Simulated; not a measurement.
# Which axis? Three views of Li

Li, hexagonal, space group P6₃/mmc (No. 194), a = 3.053 Å and c = 5.003 Å. This is the relaxed structure, by PBEsol.

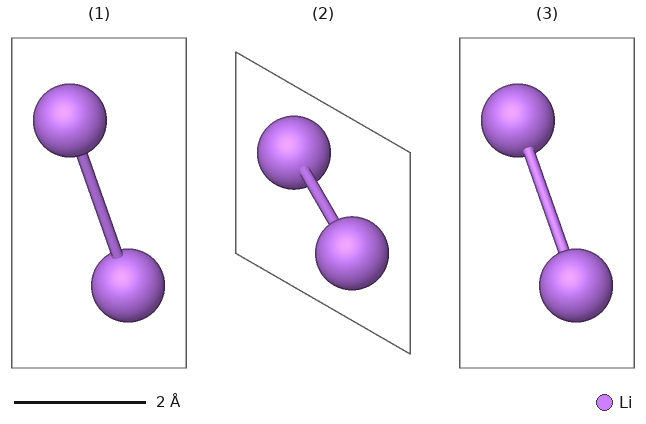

## Exercises

1. Which panel looks down c?

## Answers

1. Panel (2). Down c the outline of a hexagonal cell is a rhombus with angles of 60° and 120°, 3.05 Å on a side. The other two show rectangles of 2.64 by 5.00 Å, since a and b make an angle of 120° and so one of them is seen foreshortened.

This is not the usual form of Li, which has the space group Im3̄m.

Run time: 2.6 s on 4 threads of Arm Neoverse V1, shared host (cell relaxation, PBEsol, Li, 2 atoms, k-mesh 15×15×8, cutoff 420 eV).
